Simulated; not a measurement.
**KTaH6: one candidate of a structure search**

Where does this trial cell of KTaH6 go when cell and atoms are let free?

Computed with an electronic-structure code (DFT PBE, scalar-relativistic, plane waves, PAW, unless a step's input says otherwise).

## (1) The structure to begin with

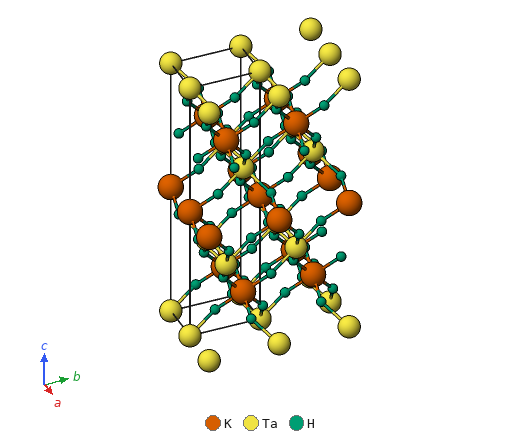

The starting structure, seen slightly off an axis (potassium orange, tantalum yellow, hydrogen teal). 2×2×1 cells are drawn. Atoms on the faces are drawn again on the opposite ones. The cell drawn here is the conventional one.

As a file:

```
K Ta H
1.0
     2.66278    1.53735    4.86205
    -2.66278    1.53735    4.86205
     0.00000   -3.07471    4.86205
K Ta H
1 1 6
Cartesian
  0.0000 0.0000 7.2931
  0.0000 0.0000 0.0000
  0.9319 -1.3438 8.4577
  -1.6297 -0.1351 8.4577
  -0.6978 -1.4789 6.1284
  1.6297 0.1351 6.1284
  -0.9319 1.3438 6.1284
  0.6978 1.4789 8.4577
```

Recipe of the guess: species swapped into a database cell of ZrPdF6 (R-3, No. 148), with K on the Zr sites, Ta on the Pd sites and H on the F sites. Its size is a rough estimate.

## (2) Probe: one point on a coarse mesh

File input.yaml:

```yaml
crystal:
  lattice:
    - [2.66277674, 1.53735487, 4.86204506]
    - [-2.66277674, 1.53735487, 4.86204506]
    - [0.0, -3.07470973, 4.86204506]
  atoms:
    - { symbol: K, position: [0.5, 0.5, 0.5] }
    - { symbol: Ta, position: [0.0, 0.0, 0.0] }
    - { symbol: H, position: [0.6091494, 0.25918224, 0.87120843] }
    - { symbol: H, position: [0.25918224, 0.87120843, 0.6091494] }
    - { symbol: H, position: [0.12879157, 0.3908506, 0.74081776] }
    - { symbol: H, position: [0.74081776, 0.12879157, 0.3908506] }
    - { symbol: H, position: [0.3908506, 0.74081776, 0.12879157] }
    - { symbol: H, position: [0.87120843, 0.6091494, 0.25918224] }
basis:
  ecutwfc: 420
kpoints:
  mp_grid: { grid: [6, 6, 6] }
hamiltonian:
  xc: pbe
scf:
  occupations: { method: gaussian, width: 0.1 }
  lower_state_search: "off"
output:
  forces: true
  stress: true
  eigenvalues: true
```

The run is started by

```
$ dft run input.yaml --threads 1 --pin off --max-ram 2560MiB --backend cpu --events-out ev --progress --plain --runs-dir out
```

The log of the run, shortened:

```text
[...]
SCF converged after 9 iterations
Free energy (F): -11557.355467 eV
[...]
E sigma→0 (E₀):  -11557.353783 eV
Entropy (-TS):   -0.003368 eV (-0.421 meV/atom)
Fermi energy:    1.589557 eV
[...]
--- Forces (eV/Å), atoms counted from 1 ---
  atom   1  K      0.00000000     0.00000000    -0.00000000
  atom   2  Ta     0.00000000     0.00000000     0.00000000
  atom   3  H      2.20434615    -1.07261696     1.95384830
  atom   4  H     -2.03108661    -1.37271128     1.95384830
  atom   5  H      0.17325954    -2.44532825    -1.95384830
  atom   6  H      2.03108661     1.37271128    -1.95384830
  atom   7  H     -2.20434615     1.07261696    -1.95384830
  atom   8  H     -0.17325954     2.44532825     1.95384830
[...]
--- Stress (GPa, compression-positive) ---
       -3.844128      -0.000000       0.000000
        0.000000      -3.844128       0.000000
        0.000000       0.000000      -2.909038
  P = ⅓ Tr σ = -3.5324 GPa (-35.324 kbar)
--- Band table (eV; the first three rows and the last of 40) ---
  k-point 0: bands = ["-68.6841", "-34.8892", "-34.8892", "-34.8349", "-26.4198", "-10.2114", "-10.2064", "-10.2064", "-3.2474", "-1.0779", "-1.0779", "1.2429", "1.6931", "1.7457", "1.7457", "1.7681", "1.7681", "5.2658", "5.2658", "7.1280", "8.4938"]
[...]
```

Wall time 5 s (1 thread of AMD EPYC 7B13 (Zen 3), shared host); peak memory 0.47 GiB.

From the probe: pressure -3.5 GPa, largest force 3.13 eV/Å, gap on this mesh none (metal). A guess like this is first relaxed loosely on the coarse mesh.

[end of part 1 of 4]
